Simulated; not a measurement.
# Se on the B site in GaBO₃: how the atoms around it move

Se on the B site in GaBO₃, a crystal with space group R3̄c: neutral, in a supercell of 80 atoms whose total spin moment was set to 1 μB. The atoms were relaxed with PBEsol.

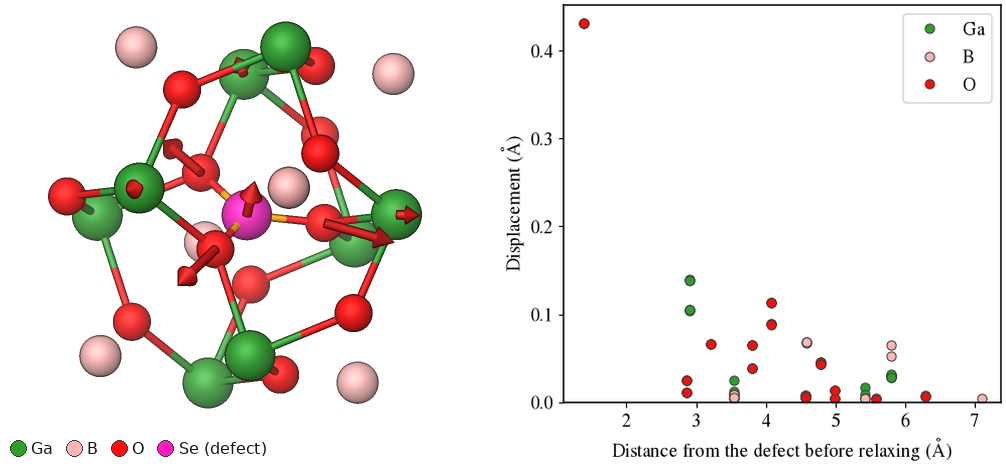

Left: the surroundings of the defect before relaxing, with arrows 3 times as long as the displacements. Right: how far each other atom moves.

The nearest neighbours of the Se atom are three O. Their distance from it grows from 1.38 to 1.83 Å on average. Se itself leaves the site's centre by 0.24 Å. The largest displacement of another atom is 0.43 Å; beyond 4.6 Å, half the shortest distance between a defect and its periodic image, no atom moves by more than 0.07 Å.

Run time: 5.9 min on 4 threads of Arm Neoverse V1, shared host (relaxation of atoms, PBEsol, spin-polarised, Ga16B15SeO48, 80 atoms, k-mesh 1×1×1, cutoff 420 eV).
